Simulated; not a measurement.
**Single-point calculation of Si3N4**

Si3N4 (P6₃, 14 atoms in the cell), computed with DFT PBE, scalar-relativistic, plane waves, PAW, no spin polarisation.

The structure derives from an entry of the Crystallography Open Database. Figures and captions count atoms from 1; the log counts them from 0 in places.

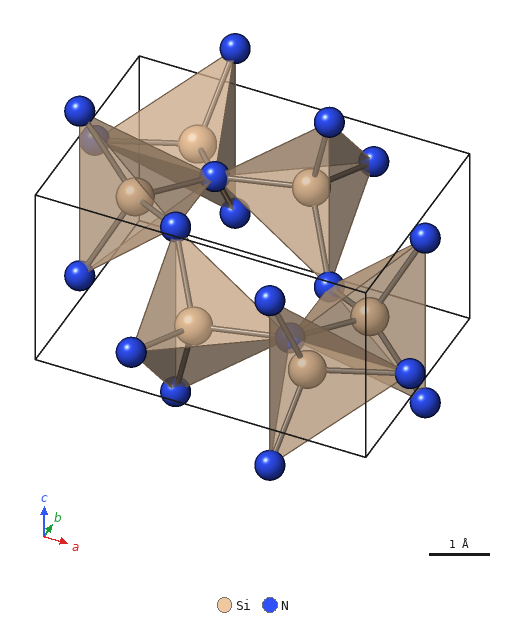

*The input geometry (polyhedral view of the cell of the calculation, seen slightly off an axis; polyhedra are completed across the faces of the cell). An atom can appear more than once, as a periodic image.*

## The input
```yaml
crystal:
  lattice:
    - [7.6014990877, 0.0, 0.0]
    - [-3.8007495438, 6.5830913168, 0.0]
    - [0.0, 0.0, 2.9061]
  atoms:
    - { symbol: Si, position: [0.76848, 0.17458, 0.25] }
    - { symbol: Si, position: [0.5939, 0.76848, 0.75] }
    - { symbol: Si, position: [0.82542, 0.5939, 0.25] }
    - { symbol: Si, position: [0.23152, 0.82542, 0.75] }
    - { symbol: Si, position: [0.4061, 0.23152, 0.25] }
    - { symbol: Si, position: [0.17458, 0.4061, 0.75] }
    - { symbol: "N", position: [0.03051, 0.3303, 0.2485] }
    - { symbol: "N", position: [0.70021, 0.03051, 0.7485] }
    - { symbol: "N", position: [0.6697, 0.70021, 0.2485] }
    - { symbol: "N", position: [0.96949, 0.6697, 0.7485] }
    - { symbol: "N", position: [0.29979, 0.96949, 0.2485] }
    - { symbol: "N", position: [0.3303, 0.29979, 0.7485] }
    - { symbol: "N", position: [0.6666666667, 0.3333333333, 0.2469] }
    - { symbol: "N", position: [0.3333333333, 0.6666666667, 0.7469] }
basis:
  ecutwfc: 420
kpoints:
  mp_grid: { grid: [3, 3, 6] }
hamiltonian:
  xc: pbe
scf:
  occupations: { method: gaussian, width: 0.1 }
output:
  forces: true
  stress: true
  eigenvalues: true
```

Hardware: 4 threads of Intel Xeon (Sapphire Rapids), 32 GiB of memory available, shared host.

Launched with:
```bash
dft run input.yaml --threads 4 --pin off --max-ram 12288MiB --backend cpu --events-out ev --progress --plain --runs-dir out
```

## What the program printed
```
Engine: dft, x86_64-unknown-linux-gnu
Pseudopotentials: kind: paw
Pseudopotential: Si, paw, valence charge 4, recommended cutoff 420 eV (normal), Si.paw
Pseudopotential: N, paw, valence charge 5, recommended cutoff 420 eV (normal), N.paw
Functional definition: PBE
  parameter kappa = 0.804
  parameter beta = 0.06672455060314922
  exchange = pbe_x(kappa = kappa, mu = beta*pi^2/3)
  correlation = pbe_c(beta = beta)
Crystal: 14 atoms, lattice volume = 145.425 Å³
Basis set: ecut = 420 eV, 2823 PW (Γ), exchange–correlation on 108×108×40 points (8 copies of the dense FFT grid, shifted against one another)
Bands: 46, of which v1, the nominal top of the filled ones, is band 32 counted from 1 (31 counted from 0)
Symmetry: 6 space group operations
Space group: P63 (ITA 173), of the structure as read, at distance tolerance 5.3e-5 Å
k-points: 12 of 54 (time reversal used)
Non-local potential: Si, projectors of the file, l = 0: 2, l = 1: 2, l = 2: 2
Non-local potential: N, projectors of the file, l = 0: 2, l = 1: 2, l = 2: 1
PAW form: soft (Blöchl's): semilocal exchange-correlation on the pseudo side does not see the compensation charge
PAW one-centre angular grid: Si, 110 points (default); XC on 64 Gauss nodes
PAW one-centre angular grid: N, 110 points (default); XC on 64 Gauss nodes
Initial density: superposition of atomic densities (neutral atoms: chi_scale 0, normalization atom), corrected by the library's trained network
Initial wavefunctions: pseudopotential atomic-orbital guess
Functional: x = pbe(κ = 0.804, μ = 0.2195149727645171), c = pbe(β = 0.06672455060314922)
SCF iter   1: F=—  HF=-6901.741175 eV  |F-HF|=—  |Δ(HF+E_count)|=         —  Δρ=1.51e-3  dr2=1.06e-3  ethr=1.77e-3  ⟨swp⟩=7.6  Hψ=2916  notcnv=0
preconditioner: auto → Resta (q_TF=auto, 2.379 Å⁻¹)  ε∞=3.9  [insulator: Δε(μ)=4.327 eV  Ē_g=14.360 eV  σ=0.100 eV  W_gap=1.00  n_scr=32 (ndim 8)  ℏωp=24.6 eV  f_vac=0.034  D(μ)=0.00/eV (n_scr^D=0)  ε∞_Penn≈3.9]
SCF iter   2: F=—  HF=-6901.743489 eV  |F-HF|=—  |Δ(HF+E_count)|=   2.31e-3  Δρ=8.47e-4  dr2=4.09e-4  ethr=1.66e-6  ⟨swp⟩=2.8  Hψ=1130  notcnv=0
SCF iter   3: F=—  HF=-6901.744308 eV  |F-HF|=—  |Δ(HF+E_count)|=   8.19e-4  Δρ=1.49e-4  dr2=2.65e-5  ethr=6.39e-7  ⟨swp⟩=2.0  Hψ=813  notcnv=0
automatic band count: iteration 3 solves 41 bands in place of 46: the levels show a gap, and the empty bands left out lie too high to hold charge; the band table lists the bands solved (type scf.n_extra_bands for more)
SCF iter   4: F=—  HF=-6901.744252 eV  |F-HF|=—  |Δ(HF+E_count)|=   5.61e-5  Δρ=6.04e-5  dr2=5.12e-6  ethr=4.14e-8  ⟨swp⟩=2.1  Hψ=769  notcnv=0
SCF iter   5: F=—  HF=-6901.744256 eV  |F-HF|=—  |Δ(HF+E_count)|=   4.33e-6  Δρ=2.93e-5  dr2=1.39e-6  ethr=7.99e-9  ⟨swp⟩=2.5  Hψ=791  notcnv=0
SCF iter   6: F=-6901.744257 eV  HF=-6901.744257 eV  |F-HF|=1.23e-7  |Δ(HF+E_count)|=   1.15e-6  Δρ=5.66e-6  dr2=7.09e-8  ethr=1.56e-10  ⟨swp⟩=8.0  Hψ=2564  notcnv=0
SCF 1 converged in 6 iterations: F = -6901.744257 eV  dr2 = 7.09e-8
  greatest PAW one-centre occupation: 0.792 electrons in one spin orbital (limit 2), on the N atom at site 13 (counted from 0), in its partial waves of l = 0
SCF converged after 6 iterations
Free energy (F): -6901.744257 eV
Harris-Foulkes:  -6901.744257 eV  (|F-HF|=1.23e-7)
Internal energy: -6901.744257 eV  (E = F + TS)
E sigma→0 (E₀):  -6901.744257 eV
Fermi energy:    10.475000 eV
--- Per-component energies (eV) ---
  E_band       = 64.444398
  E_kinetic    = 1355.264962
  E_local      = -2152.714717  (includes V_loc(G=0)·N_el)
  E_nonlocal   = 510.454035
  E_hartree    = 719.736424
  E_xc         = -828.042283
  E_vxc        = -913.459962  (∫ρ·V_xc dr)
  E_paw        = -4100.919235  (= ΣΔE_a)
  E_vpaw       = -174.565057  (= ΣTr[D̂ρ^β])
  E_aug_tail   = 0.000832  (compensation charges beyond the density's cutoff)
  E_ewald      = -2405.524274
  E_smearing   = -0.000000  (= −TS)
  E_closure    = -0.000000  (closes the sum)
  Σ components = -6901.744257   (vs F -6901.744257, Δ=0.00e0)
--- Forces (eV/Å), atoms counted from 1 ---
  atom   1  Si    -0.02221293    -0.00477939    -0.12244175
  atom   2  Si    -0.00696739    -0.02162665    -0.12244175
  atom   3  Si     0.01524553    -0.01684727    -0.12244175
  atom   4  Si     0.02221293     0.00477939    -0.12244175
  atom   5  Si     0.00696739     0.02162665    -0.12244175
  atom   6  Si    -0.01524553     0.01684727    -0.12244175
  atom   7  N     -0.01444479    -0.04397271     0.10634983
  atom   8  N      0.03085909    -0.03449591     0.10634983
  atom   9  N      0.04530388     0.00947680     0.10634983
  atom  10  N      0.01444479     0.04397271     0.10634983
  atom  11  N     -0.03085909     0.03449591     0.10634983
  atom  12  N     -0.04530388    -0.00947680     0.10634983
  atom  13  N     -0.00000000     0.00000000     0.04827318
  atom  14  N      0.00000000    -0.00000000     0.04827318
  max |Σ_I F_I| component: 5.11e-6 eV/Å
--- Stress (GPa, compression-positive) ---
        5.793679       0.000001       0.000000
       -0.000001       5.793679       0.000000
        0.000000       0.000000       5.783185
  P = ⅓ Tr σ = 5.7902 GPa (57.902 kbar)
--- Band table (eV; the first three rows and the last of 12) ---
  k-point 0: bands = ["-9.9304", "-8.4653", "-8.4653", "-7.8254", "-7.6931", "-7.6931", "-6.4349", "-6.1290", "0.2214", "0.2214", "0.3045", "0.9542", "0.9542", "2.4716", "2.4716", "3.3296", "3.7216", "4.2543", "4.2543", "4.4086", "4.4086", "4.9747", "4.9747", "5.0176", "5.5150", "6.7611", "6.7611", "7.0185", "7.0185", "7.8438", "7.9094", "8.1092", "12.6364", "13.0566", "13.2110", "13.2110", "13.5334", "13.5334", "14.2733", "15.8268", "16.3522"]
  k-point 1: bands = ["-9.5986", "-8.1692", "-8.1684", "-7.5975", "-7.4410", "-7.4399", "-6.3093", "-6.0926", "0.2175", "0.2270", "0.5147", "0.9672", "0.9731", "2.4952", "2.5507", "2.5603", "3.2692", "3.3691", "3.3827", "3.5096", "3.5118", "4.5095", "4.7276", "4.8773", "4.9037", "6.6874", "6.6881", "6.8566", "7.0406", "7.0455", "7.1648", "8.3120", "14.0554", "14.2901", "14.2955", "14.4867", "14.5648", "14.5740", "14.8113", "15.8965", "15.9667"]
  k-point 2: bands = ["-8.6787", "-7.4034", "-7.4014", "-7.1080", "-6.8711", "-6.8685", "-6.2013", "-6.0924", "-0.4786", "-0.4614", "0.0964", "0.1123", "0.8888", "1.0838", "2.0395", "2.5863", "2.6110", "2.7522", "2.7590", "2.9282", "3.3727", "3.3815", "4.6408", "4.6555", "4.9207", "5.4775", "6.4511", "6.5967", "6.5979", "6.8632", "6.8678", "7.9754", "13.3842", "13.3890", "14.2874", "14.2952", "15.3587", "15.7132", "15.7687", "16.1524", "16.1537"]
  k-point 11: bands = ["-7.3944", "-7.3944", "-6.8070", "-6.8070", "-6.7873", "-6.7873", "-6.1192", "-6.1192", "-0.8422", "-0.8422", "-0.2143", "-0.2143", "0.0246", "0.0246", "1.8013", "1.8013", "2.1077", "2.1077", "3.4683", "3.4683", "3.7107", "3.7107", "3.9505", "3.9505", "5.5684", "5.5684", "6.3962", "6.3962", "6.8993", "6.8993", "7.1907", "7.1907", "13.3513", "13.3513", "14.1644", "14.1644", "14.4941", "14.4941", "14.7186", "14.7186", "14.9416"]
```

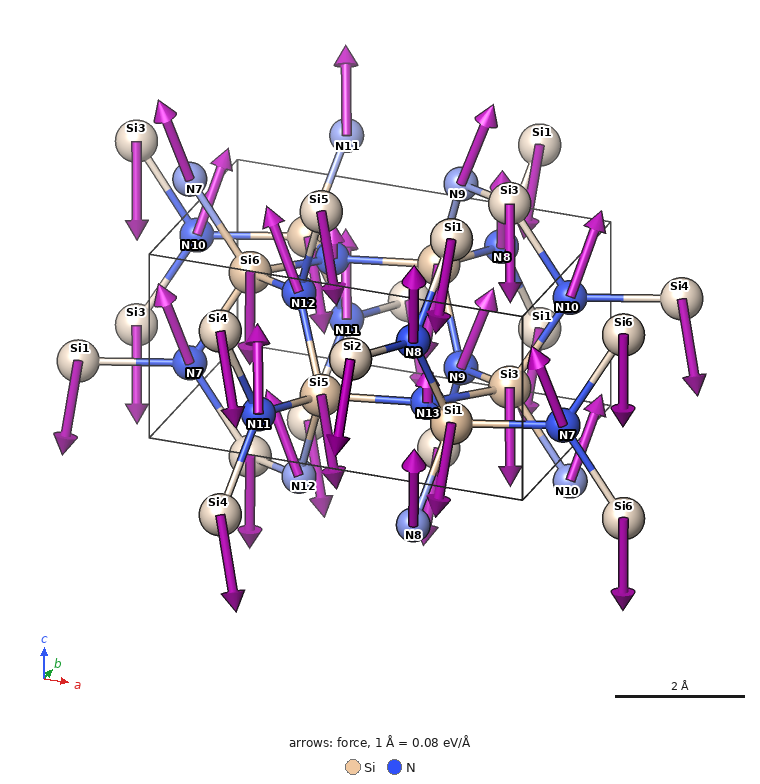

*Forces on the atoms as pink arrows (ball-and-stick view of the cell of the calculation, seen slightly off an axis; neighbours outside the cell are drawn fainter; atoms are numbered from 1 in the order of the input).*

The largest act on all 6 Si atoms (0.12 eV/Å); N7, N8, N9, N10, N11, N12 (0.12 eV/Å); N13, N14 (0.05 eV/Å). The geometry is not a stationary point of this energy.

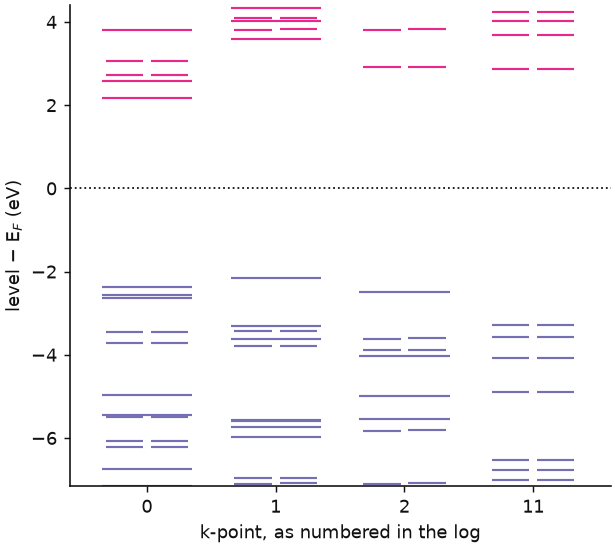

*Kohn–Sham levels near the Fermi level (dotted) at the few k-points that the log prints; levels within 0.02 eV of each other stand side by side.*

Among these points the highest filled and lowest empty levels are 4.32 eV apart, which is the gap on the mesh.

## Summary

- outcome: converged
- space group (tolerance 0.01 Å): P6₃ (173)
- electrons treated: 64
- free energy: −6901.7443 eV
- Fermi energy: 10.475 eV
- gap on the k-point mesh: 4.32 eV
- pressure: 5.79 GPa
- largest force (length of the vector): 0.125 eV/Å
- wall time: 1.4 s (CPU time 5 s)
- peak memory: 0.5 GiB

## Notes

The cell is under a pressure of 5.8 GPa at this level, so it is not at its equilibrium volume.
